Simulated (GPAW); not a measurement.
# Near-edge structure at the K K edge of KBr (Pm-3m), part 2 of 3

Aim: the near-edge shape at the K K edge of KBr (Pm-3m), and what the core hole does to it.

GPAW 26.7.0; X-ray absorption from dipole matrix elements to empty bands, plane-wave PAW LDA.

So far. Step 2 (Ground state of the crystal): The mesh shows a gap of 3.48 eV, so the hole is first treated in a charged cell, without the excited electron. Step 3 (Spectrum without a core hole, K atom 2): Main maxima below 30 eV (height): 3.7 eV (1.77), 5.5 eV (0.95), 8.2 eV (1.84), 14.7 eV (1.16) and 21.9 eV (1.20). A K edge sees empty p states on the absorber.

## Step 5: Spectrum with FCH, K atom 2

The holes are 5.7 Å apart. In GPAW the data set carries the hole's charge, so charge=0 means a charged cell and charge=-1 a neutral one. The excited electron is left out and a uniform background balances the charge. After the field has converged, empty bands are computed with the density fixed and the dipole matrix elements are summed.

Contents of xas.py:

```python
import numpy as np
from ase import Atoms
from ase.parallel import parprint, paropen
from gpaw import GPAW, PW, FermiDirac, Mixer, MixerDif, setup_paths
from gpaw.test import gen
setup_paths.insert(0, '.')
gen('K', name='fch1s', xcname='LDA', corehole=(1, 0, 1), write_xml=True)
from gpaw.mpi import world
world.barrier()

atoms = Atoms('Br2K2',
    cell=[[4.043499, 0, 4.043499],
     [0, 4.043499, 4.043499],
     [-4.043499, 0, 4.043499]],
    scaled_positions=[[0.25, 0.5, 0.75],
     [0.75, 0.5, 0.25],
     [0, 0, 0],
     [0.5, 0, 0.5]],
    pbc=True)
atoms.calc = calc = GPAW(legacy_gpaw=True, mode=PW(430, force_complex_dtype=True), xc='LDA', setups={2: 'fch1s'},
    kpts={'size': (5, 5, 5), 'gamma': True}, occupations=FermiDirac(0.02),
    charge=0, mixer=Mixer(0.1, 5, 50), maxiter=150,
    convergence={'density': 0.0001, 'eigenstates': 1e-6}, txt='scf.txt')
energy = atoms.get_potential_energy() + calc.get_reference_energy()
ef = calc.get_fermi_level()
out = dict(energy=energy, fermi=ef, forces=atoms.get_forces().tolist())
parprint(f'all-electron energy {energy:.4f} eV, Fermi level {ef:.4f} eV')
ev = np.array([[calc.get_eigenvalues(k, s) for k in range(len(calc.get_ibz_k_points()))] for s in range(calc.get_number_of_spins())])
out['homo'], out['lumo'], out['counts'] = ev[ev < ef].max(), ev[ev > ef].min(), sorted(set((ev < ef).sum((0, 2)).tolist()))
out['filled'] = (ev[:, 0] < ef).sum(1).tolist()

from ase.units import Ha
from gpaw.xas import dipole_matrix_elements
nb = int(calc.get_number_of_electrons() / 2) + 82
top, nb = nb, nb + 8 + nb // 12
nscf = calc.fixed_density(kpts={'size': (6, 6, 6), 'gamma': True}, nbands=nb,
    convergence={'bands': top, 'eigenstates': 5e-3}, maxiter=60, txt='nscf.txt')
cell = atoms.cell.array
ops = [cell.T @ U.T @ np.linalg.inv(cell.T) for U in nscf.wfs.kd.symmetry.op_scc]
filled = [16]  # bands filled in the ground state, by spin
E = np.arange(-6, 34, 0.1)
fwhm = np.interp(E, [4, 25], [0.9, 3.5])
Y, X, zero, highest = 0, 0, 1e9, 1e9
for spin in range(nscf.get_number_of_spins()):
    wfs = nscf.wfs
    mine = wfs.bd.get_slice()  # this rank's bands
    A = dipole_matrix_elements(wfs.setups[2])
    eps = np.zeros((wfs.kd.nibzkpts, nb))
    d = np.zeros((3, A.shape[1], wfs.kd.nibzkpts, nb), complex)
    for kpt in wfs.kpt_u:
        if kpt.s == spin and 2 in kpt.P_ani:
            eps[kpt.k, mine] = kpt.eps_n * Ha
            d[:, :, kpt.k, mine] = (kpt.weight * wfs.nspins / 2) ** 0.5 * np.inner(A, kpt.P_ani[2])
    world.sum(eps)
    world.sum(d)
    T = np.einsum('amkn,bmkn->abkn', d, d.conj()).real
    T = sum(np.einsum('ai,ijkn,bj->abkn', R, T, R) for R in ops) / len(ops)
    empty = np.ones_like(eps, bool) & (np.arange(nb) >= filled[spin])
    zero, highest = min(zero, eps[empty].min()), min(highest, eps[:, top - 1].min())
    lines = [(eps, T, empty)] if spin == 0 else lines + [(eps, T, empty)]
for eps, T, empty in lines:
    f = np.einsum('aakn->akn', T).reshape(3, -1)
    x = eps.ravel() - zero
    w = np.interp(x, E, fwhm) / 2.35482
    g = np.exp(-0.5 * ((E[:, None] - x) / w) ** 2) / (w * (2 * np.pi) ** 0.5)
    Y = Y + (f * empty.ravel()) @ g.T
    X = X + (f * ~empty.ravel()) @ g.T
out.update(E=E.round(2).tolist(), xas=Y.tolist(), xes=X.tolist(), zero=zero, valid=highest - zero, nk=len(eps), nb=nb)
for i in range(0, len(E), 10):
    parprint(f'{E[i]:7.2f}', *(f'{v:10.3e}' for v in Y[:, i]))
import json
with paropen('out.json', 'w') as f:
    json.dump(out, f)
```

Command:

```sh
$ OMP_NUM_THREADS=1 mpirun -n 4 gpaw python xas.py
```

Numbers of over 12 decimals in the logs are rounded to 6 here.

Log:

```text
Input parameters:
  convergence: {density: 0.0001,
                eigenstates: 1e-06}
  kpts: {gamma: True,
         size: (5, 5, 5)}
  maxiter: 150
  mixer: {backend: pulay,
          beta: 0.1,
          method: separate,
          nmaxold: 5,
          weight: 50}
  mode: {ecut: 430.0,
         force_complex_dtype: True,
         name: pw}
  occupations: {fixmagmom: False,
                name: fermi-dirac,
                width: 0.02}
  setups: {2: fch1s}

Initialize ...

[... PAW data sets ...]

Reference energy: -170687.239653  # eV

Spin-paired calculation

[... convergence settings ...]
Symmetries present (total): 48
  [... symmetry matrices ...]

125 k-points: 5 x 5 x 5 Monkhorst-Pack grid
10 k-points in the irreducible part of the Brillouin zone
       k-points in crystal coordinates                weights
   0:     0.00000000    0.00000000    0.00000000          1/125
   1:     0.20000000    0.20000000    0.00000000          8/125
   2:     0.20000000    0.20000000    0.20000000          6/125
   3:     0.40000000    0.20000000    0.00000000         12/125
   4:     0.40000000    0.20000000    0.40000000         24/125
   5:     0.40000000    0.40000000   -0.40000000         12/125
   6:     0.40000000    0.40000000   -0.20000000         24/125
   7:     0.40000000    0.40000000    0.00000000          8/125
   8:     0.40000000    0.40000000    0.20000000         24/125
   9:     0.40000000    0.40000000    0.40000000          6/125

Wave functions: Plane wave expansion
  Cutoff energy: 430.000 eV
  Number of coefficients (min, max): 2666, 2694
  Pulay-stress correction: 0.000000 eV/Ang^3 (de/decut=0.000000)
  Using FFTW library
  Wavefunction extrapolation:
    Improved wavefunction reuse through dual PAW basis

Occupation numbers: Fermi-Dirac:
  width: 0.0200  # eV

Eigensolver
   Davidson(niter=2)

Densities:
  Coarse grid: 28*28*28 grid
  Fine grid: 56*56*56 grid
  Total Charge: 1.000000

Density mixing:
  Method: separate
  Backend: pulay
  Linear mixing parameter: 0.1
  old densities: 5
  Width of damping distribution: 1.1
  Damping of long wavelength oscillations: 50

[... Hamiltonian set-up ...]
Number of atoms: 4
Number of atomic orbitals: 18
Number of bands in calculation: 18
Number of valence electrons: 32
Bands to converge: occupied

... initialized

Initializing position-dependent things.

Density initialized from atomic densities
Creating initial wave functions:
  18 bands from LCAO basis set

         Br        Br

            K

            K

Atomic positions and initial magnetic moments

Positions:
   0 Br    -2.021749    2.021749    6.065248    ( 0.0000,  0.0000,  0.0000)
   1 Br     2.021749    2.021749    6.065249    ( 0.0000,  0.0000,  0.0000)
   2 K      0.000000    0.000000    0.000000    ( 0.0000,  0.0000,  0.0000)
   3 K      0.000000    0.000000    4.043499    ( 0.0000,  0.0000,  0.0000)

Unit cell:
           periodic     x           y           z      points  spacing
  1. axis:    yes    4.043499    0.000000    4.043499    28     0.1668
  2. axis:    yes    0.000000    4.043499    4.043499    28     0.1444
  3. axis:    yes   -4.043499    0.000000    4.043499    28     0.1668

  Lengths:   5.718371   5.718371   5.718371
  Angles:   60.000000  90.000000  60.000000

Effective grid spacing dv^(1/3) = 0.1819

iter:   1   -25.524983
iter:   2   -25.164161   -1.50  -1.28
iter:   3   -24.439231   -1.19  -1.34
iter:   4   -24.387421   -1.79  -1.51
iter:   5   -24.381804   -2.64  -1.63
iter:   6   -24.379054c  -2.40  -2.15
iter:   7   -24.374217c  -3.37  -2.43
iter:   8   -24.372312c  -4.10  -2.53
iter:   9   -24.372317c  -4.44  -2.74
iter:  10   -24.371724c  -3.73  -2.68
iter:  11   -24.371510c  -5.00  -3.11
iter:  12   -24.371505c  -6.42c -3.88
iter:  13   -24.371500c  -6.26c -3.96
iter:  14   -24.371500c  -6.92c -4.25c

Converged after 14 iterations.

Dipole moment: (-0.000000, 0.000000, 0.000000) |e|*Ang

Energy contributions relative to reference atoms: (reference = -170687.239653)

Kinetic:        -27.486379
Potential:      +13.160927
External:        +0.000000
XC:              -8.495765
Entropy (-ST):   -0.000000
Local:           -1.550283
SIC:             +0.000000
--------------------------
Free energy:    -24.371500
Extrapolated:   -24.371500

Showing only first 2 kpts
 Kpt  Band  Eigenvalues  Occupancy
  0    14      0.67329    2.00000
  0    15      0.67329    2.00000
  0    16      3.68533    0.00000
  0    17      6.12958    0.00000

  1    14      0.51804    2.00000
  1    15      0.51804    2.00000
  1    16      4.41756    0.00000
[...]
Fermi level: 2.06324

Gap: 2.746 eV
Transition (v -> c):
  (s=0, k=5, n=15, [0.40, 0.40, -0.40]) -> (s=0, k=0, n=16, [0.00, 0.00, 0.00])
Direct/indirect transitions are different
Direct gap: 3.012 eV
Transition at: (s=0, k=0, n=15, [0.00, 0.00, 0.00])

Forces in eV/Ang:
  0 Br    0.00000   -0.00000    0.00000
  1 Br    0.00000    0.00000    0.00000
  2 K     0.00000    0.00000    0.00000
  3 K    -0.00000   -0.00000   -0.00000
Scalar-relativistic atomic LDA calculation for K (Potassium, Z=19)
Core hole in 1s state (1s occupation: 1.0)
600 radial gridpoints.
|------------------------------------------------|
|------------------------------------------------|
[... the atom generator's iteration count ...]

Energy contributions:
-------------------------
Kinetic:     +469.366302
XC:           -26.651020
Potential:   -910.221085
-------------------------
Total:       -467.505804

state      eigenvalue         ekin         rmax
-----------------------------------------------
1s^1.0 :  -137.009401   178.002510        0.053
2s^2.0 :   -14.952275    30.996296        0.308
2p^6.0 :   -12.557947    30.837461        0.248
3s^2.0 :    -1.923222     6.111175        1.010
3p^6.0 :    -1.291340     5.210461        1.046
4s^1.0 :    -0.332521     0.861316        3.154
-----------------------------------------------
(units: Bohr and Hartree)

Generating PAW setup
Kinetic energy of the core from tauc = 426.649692
Cutoffs:
rc(s)=2.120
rc(p)=2.090
rc(d)=1.770
rc(vbar)=2.070
rc(comp)=2.090
rc(nct)=2.120

Kinetic energy of the core states: 425.019867
Charge: 1.0
Core electrons: 9.0
Valence electrons: 9.0
Pseudo-core charge: 0.000157
Shape function alpha=2.289
Pseudo-electron charge 6.225162
state    eigenvalue         norm
--------------------------------
3s(2) :    -1.923222     0.851849
4s(1) :    -0.332521     0.979351
3p(6) :    -1.291340     0.590326
*p    :    -0.291340
*d    :     0.000000
--------------------------------

Diagonalizing with gridspacing h=0.050

state   all-electron     PAW
-------------------------------
3s:      -1.923222    -1.923900
3p:      -1.291340    -1.292876
*d:                   -0.316348
*f:                   -0.033378
-------------------------------
all-electron energy -170711.6112 eV, Fermi level 2.0632 eV
[...]
31.00  8.812e-07  8.812e-07  8.812e-07
  32.00  9.067e-07  9.067e-07  9.067e-07
  33.00  9.561e-07  9.561e-07  9.561e-07
```

Wall time 16 s (4 MPI ranks of Intel Xeon Platinum 8488C (Sapphire Rapids), shared host); peak memory 0.24 GiB; 60 s of CPU time.

The K K spectrum, K atom 2, full core hole (charged cell) (energy from the lowest empty level; intensity scaled to a mean of 1 over the first 20 eV):

| E (eV) | intensity |
| --- | --- |
| -2.0 | 0.00 |
| -0.5 | 0.00 |
| 1.0 | 0.07 |
| 2.5 | 0.37 |
| 4.0 | 2.80 |
| 5.5 | 0.76 |
| 7.0 | 0.61 |
| 8.5 | 1.68 |
| 10.0 | 1.23 |
| 11.5 | 0.40 |
| 13.0 | 0.69 |
| 14.5 | 1.15 |
| 16.0 | 1.08 |
| 17.5 | 1.13 |
| 19.0 | 1.08 |
| 20.5 | 1.00 |
| 22.0 | 1.03 |
| 23.5 | 1.03 |
| 25.0 | 1.02 |
| 26.5 | 1.00 |
| 28.0 | 0.95 |
| 29.5 | 0.90 |
| 31.0 | 0.88 |

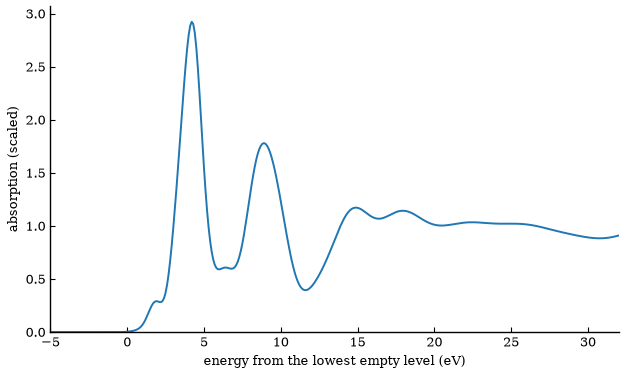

The K K edge, K atom 2, full core hole (charged cell): main maxima at 4.2, 8.9 and 14.9 eV.

Main maxima below 30 eV (height): 4.2 eV (2.92), 8.9 eV (1.78), 14.9 eV (1.17) and 17.9 eV (1.14). 

The hole costs E(hole) − E(ground) = 3608.53 eV, and the lowest empty level of the hole cell on the spectrum's mesh lies at 3.69 eV, which puts the zero at 3612.21 eV. One term is added: -19.73 eV, since the hole is spin-paired here and a spin-polarised one costs that much less in the free atom (computed apart). The photon energy is then 3592.48 eV. The tabulated edge of the element is 3608.4 eV. The functional and the charged cell's background leave an error in such absolute values: in the free atom LDA prices this hole 11.1 eV below PBE (computed apart), and PBE is itself good to a few eV.

## Step 6: Spectrum with XCH, K atom 2

The holes are 5.7 Å apart. In GPAW the data set carries the hole's charge, so charge=0 means a charged cell and charge=-1 a neutral one. The excited electron is kept in the cell, where it fills the lowest empty states and screens the hole. After the field has converged, empty bands are computed with the density fixed and the dipole matrix elements are summed.

Changed against the first core-hole run: core hole to XCH, with the smearing that suits a partly filled band.

xas.py, as its differences from that of step 5:

```diff
@@ -20,4 +20,4 @@
 atoms.calc = calc = GPAW(legacy_gpaw=True, mode=PW(430, force_complex_dtype=True), xc='LDA', setups={2: 'fch1s'},
-    kpts={'size': (5, 5, 5), 'gamma': True}, occupations=FermiDirac(0.02),
-    charge=0, mixer=Mixer(0.1, 5, 50), maxiter=150,
+    kpts={'size': (5, 5, 5), 'gamma': True}, occupations=FermiDirac(0.04),
+    charge=-1, mixer=Mixer(0.1, 5, 50), maxiter=150,
     convergence={'density': 0.0001, 'eigenstates': 1e-6}, txt='scf.txt')
```

Log:

```text
Input parameters:
  charge: -1
  convergence: {density: 0.0001,
                eigenstates: 1e-06}
  kpts: {gamma: True,
         size: (5, 5, 5)}
  maxiter: 150
  mixer: {backend: pulay,
          beta: 0.1,
          method: separate,
          nmaxold: 5,
          weight: 50}
  mode: {ecut: 430.0,
         force_complex_dtype: True,
         name: pw}
  occupations: {fixmagmom: False,
[...]
*p    :    -0.291340
*d    :     0.000000
--------------------------------

Diagonalizing with gridspacing h=0.050

state   all-electron     PAW
-------------------------------
3s:      -1.923222    -1.923900
3p:      -1.291340    -1.292876
*d:                   -0.316348
*f:                   -0.033378
-------------------------------
all-electron energy -170706.7526 eV, Fermi level 5.1829 eV
[...]
32.00  9.131e-07  9.131e-07  9.131e-07
  33.00  9.629e-07  9.629e-07  9.629e-07
[key lines of the parts left out:]
Converged after 22 iterations.
Dipole moment: (-0.000000, 0.000000, 0.000000) |e|*Ang
Free energy:    -19.520005
Fermi level: 5.18286
```

Wall time 16 s (4 MPI ranks); peak memory 0.23 GiB.

```csv
E (eV),first run,this run
-2.0,0.00,0.00
-1.0,0.00,0.00
0.0,0.00,0.00
1.0,0.07,0.04
2.0,0.29,0.42
3.0,0.98,0.93
4.0,2.80,2.55
5.0,1.54,1.50
6.0,0.59,0.59
7.0,0.61,0.63
8.0,1.29,1.35
9.0,1.77,1.82
10.0,1.23,1.29
11.0,0.52,0.55
12.0,0.43,0.42
13.0,0.69,0.69
14.0,1.04,1.03
15.0,1.17,1.16
16.0,1.08,1.07
17.0,1.10,1.10
18.0,1.14,1.15
19.0,1.08,1.10
20.0,1.01,1.04
21.0,1.01,1.04
22.0,1.03,1.06
23.0,1.03,1.05
24.0,1.02,1.04
25.0,1.02,1.04
26.0,1.01,1.03
27.0,0.99,1.01
28.0,0.95,0.97
29.0,0.92,0.94
30.0,0.89,0.92
31.0,0.88,0.91
32.0,0.91,0.94
```

The scaled spectrum changes by 7 % r.m.s. The highest intensity below 24 eV goes from 4.2 eV (2.92) to 4.2 eV (2.70).

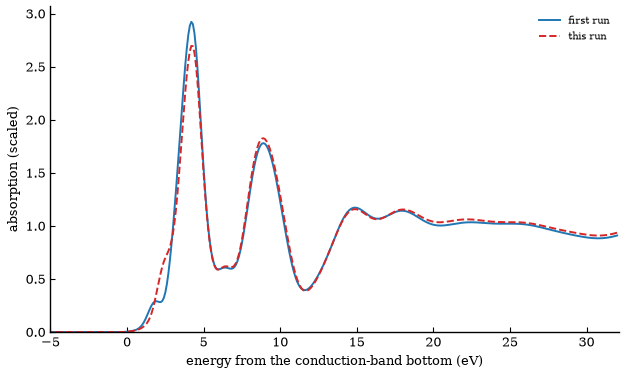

The effect of the change (core hole to XCH).

The photon energy of the zero moves by +1.17 eV.

## Step 7: Spectrum with HCH, K atom 2

The holes are 5.7 Å apart. The data set carries half a charge, which charge=0 leaves uncompensated but for the background. Half a hole is Slater's transition state, a compromise that weakens the attraction. After the field has converged, empty bands are computed with the density fixed and the dipole matrix elements are summed.

Changed against the first core-hole run: core hole from full to half.

xas.py, as its differences from that of step 6:

```diff
@@ -6,3 +6,3 @@
 setup_paths.insert(0, '.')
-gen('K', name='fch1s', xcname='LDA', corehole=(1, 0, 1), write_xml=True)
+gen('K', name='hch1s', xcname='LDA', corehole=(1, 0, 0.5), write_xml=True)
 from gpaw.mpi import world
@@ -19,5 +19,5 @@
     pbc=True)
-atoms.calc = calc = GPAW(legacy_gpaw=True, mode=PW(430, force_complex_dtype=True), xc='LDA', setups={2: 'fch1s'},
-    kpts={'size': (5, 5, 5), 'gamma': True}, occupations=FermiDirac(0.04),
-    charge=-1, mixer=Mixer(0.1, 5, 50), maxiter=150,
+atoms.calc = calc = GPAW(legacy_gpaw=True, mode=PW(430, force_complex_dtype=True), xc='LDA', setups={2: 'hch1s'},
+    kpts={'size': (5, 5, 5), 'gamma': True}, occupations=FermiDirac(0.02),
+    charge=0, mixer=Mixer(0.1, 5, 50), maxiter=150,
     convergence={'density': 0.0001, 'eigenstates': 1e-6}, txt='scf.txt')
```

Log:

```text
Input parameters:
  convergence: {density: 0.0001,
                eigenstates: 1e-06}
  kpts: {gamma: True,
         size: (5, 5, 5)}
  maxiter: 150
  mixer: {backend: pulay,
          beta: 0.1,
          method: separate,
          nmaxold: 5,
          weight: 50}
  mode: {ecut: 430.0,
         force_complex_dtype: True,
         name: pw}
  occupations: {fixmagmom: False,
                name: fermi-dirac,
[...]
*p    :     0.026824
*d    :     0.000000
--------------------------------

Diagonalizing with gridspacing h=0.050

state   all-electron     PAW
-------------------------------
3s:      -1.591468    -1.592096
3p:      -0.973176    -0.974597
*d:                   -0.120295
*f:                    0.014644
-------------------------------
all-electron energy -172542.2519 eV, Fermi level 2.0259 eV
[...]
32.00  1.006e-06  1.006e-06  1.006e-06
  33.00  1.058e-06  1.058e-06  1.058e-06
[key lines of the parts left out:]
Converged after 12 iterations.
Dipole moment: (-0.000000, 0.000000, 0.000000) |e|*Ang
Free energy:    -18.228895
Fermi level: 2.02587
```

The job ended after 15 s (4 MPI ranks; peak memory 0.24 GiB).

| E (eV) | first run | this run |
| --- | --- | --- |
| -2.0 | 0.00 | 0.00 |
| -1.0 | 0.00 | 0.00 |
| 0.0 | 0.00 | 0.00 |
| 1.0 | 0.07 | 0.05 |
| 2.0 | 0.29 | 0.40 |
| 3.0 | 0.98 | 1.13 |
| 4.0 | 2.80 | 1.81 |
| 5.0 | 1.54 | 1.40 |
| 6.0 | 0.59 | 0.66 |
| 7.0 | 0.61 | 0.79 |
| 8.0 | 1.29 | 1.55 |
| 9.0 | 1.77 | 1.72 |
| 10.0 | 1.23 | 1.28 |
| 11.0 | 0.52 | 0.59 |
| 12.0 | 0.43 | 0.44 |
| 13.0 | 0.69 | 0.76 |
| 14.0 | 1.04 | 1.08 |
| 15.0 | 1.17 | 1.16 |
| 16.0 | 1.08 | 1.06 |
| 17.0 | 1.10 | 1.10 |
| 18.0 | 1.14 | 1.18 |
| 19.0 | 1.08 | 1.14 |
| 20.0 | 1.01 | 1.09 |
| 21.0 | 1.01 | 1.10 |
| 22.0 | 1.03 | 1.12 |
| 23.0 | 1.03 | 1.09 |
| 24.0 | 1.02 | 1.06 |
| 25.0 | 1.02 | 1.06 |
| 26.0 | 1.01 | 1.07 |
| 27.0 | 0.99 | 1.06 |
| 28.0 | 0.95 | 1.04 |
| 29.0 | 0.92 | 1.00 |
| 30.0 | 0.89 | 0.97 |
| 31.0 | 0.88 | 0.95 |

Against the first run the r.m.s. difference is 18 %. The highest intensity below 24 eV goes from 4.2 eV (2.92) to 4.4 eV (1.98).

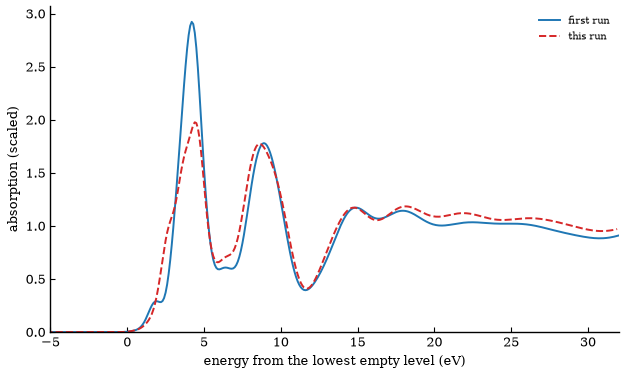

The effect of the change (core hole from full to half).

## Step 8: Reference energy of the cell

The cell changes for the next run, so it gets a reference energy of its own.

Contents of scf.py:

```python
import numpy as np
from ase import Atoms
from ase.parallel import parprint, paropen
from gpaw import GPAW, PW, FermiDirac, Mixer, MixerDif, setup_paths
from gpaw.test import gen
setup_paths.insert(0, '.')
gen('K', name='nch1s', xcname='LDA', corehole=(1, 0, 0), write_xml=True)
from gpaw.mpi import world
world.barrier()

atoms = Atoms('BrK',
    cell=[[4.043499, 0, 0],
     [0, 4.043499, 0],
     [0, 0, 4.043499]],
    scaled_positions=[[0.5, 0.5, 0.5],
     [0, 0, 0]],
    pbc=True)
atoms.calc = calc = GPAW(legacy_gpaw=True, mode=PW(430, force_complex_dtype=True), xc='LDA', setups={1: 'nch1s'},
    kpts={'size': (5, 5, 5), 'gamma': True}, occupations=FermiDirac(0.02),
    charge=0, mixer=Mixer(0.1, 5, 50), maxiter=150,
    convergence={'density': 0.0001, 'eigenstates': 1e-6}, txt='scf.txt')
energy = atoms.get_potential_energy() + calc.get_reference_energy()
ef = calc.get_fermi_level()
out = dict(energy=energy, fermi=ef, forces=atoms.get_forces().tolist())
parprint(f'all-electron energy {energy:.4f} eV, Fermi level {ef:.4f} eV')
ev = np.array([[calc.get_eigenvalues(k, s) for k in range(len(calc.get_ibz_k_points()))] for s in range(calc.get_number_of_spins())])
out['homo'], out['lumo'], out['counts'] = ev[ev < ef].max(), ev[ev > ef].min(), sorted(set((ev < ef).sum((0, 2)).tolist()))
out['filled'] = (ev[:, 0] < ef).sum(1).tolist()
import json
with paropen('out.json', 'w') as f:
    json.dump(out, f)
```

Command:

```sh
$ OMP_NUM_THREADS=1 mpirun -n 4 gpaw python scf.py
```

Log:

```text
Input parameters:
  convergence: {density: 0.0001,
                eigenstates: 1e-06}
  kpts: {gamma: True,
         size: (5, 5, 5)}
  maxiter: 150
  mixer: {backend: pulay,
          beta: 0.1,
          method: separate,
          nmaxold: 5,
          weight: 50}
  mode: {ecut: 430.0,
         force_complex_dtype: True,
         name: pw}
  occupations: {fixmagmom: False,
                name: fermi-dirac,
[...]
3s(2) :    -1.292727     0.968078
4s(1) :    -0.089213     0.996153
3p(6) :    -0.692304     0.721542
*p    :     0.307696
*d    :     0.000000
--------------------------------

Diagonalizing with gridspacing h=0.050

state   all-electron     PAW
-------------------------------
3s:      -1.292727    -1.293301
3p:      -0.692304    -0.693571
*d:                    0.006385
*f:                    0.053587
-------------------------------
all-electron energy -87160.0678 eV, Fermi level 1.9912 eV
[key lines of the parts left out:]
Converged after 11 iterations.
Dipole moment: (0.000000, 0.000000, 0.000000) |e|*Ang
Free energy:     -6.853440
Fermi level: 1.99119
```

It took 4 s on 4 MPI ranks; peak memory 0.15 GiB; 14 s of CPU time.

(Part 2 of 3 ends here.)

[Banner, clock and machine lines of the logs are left out without a mark of their own.]

[Logs are printed without paths, hosts, clocks, repeated set-up lines and the standing remarks that a program may print on its own settings, such as how far it seeks lower states.]

[Hosts, paths, dates, database ids (printed as entryN), source tags and the programs' standing remarks are cut or masked in the printed files.]

[Lists of maxima count a maximum above −3 eV only where it reaches 4 % of the highest in the window and stands out from its surroundings by 2 % of it (1.5 % where it reaches 55 %); shoulders and weaker maxima are passed over, and of the rest the first, up to two pre-edge ones and the few strongest are named.]
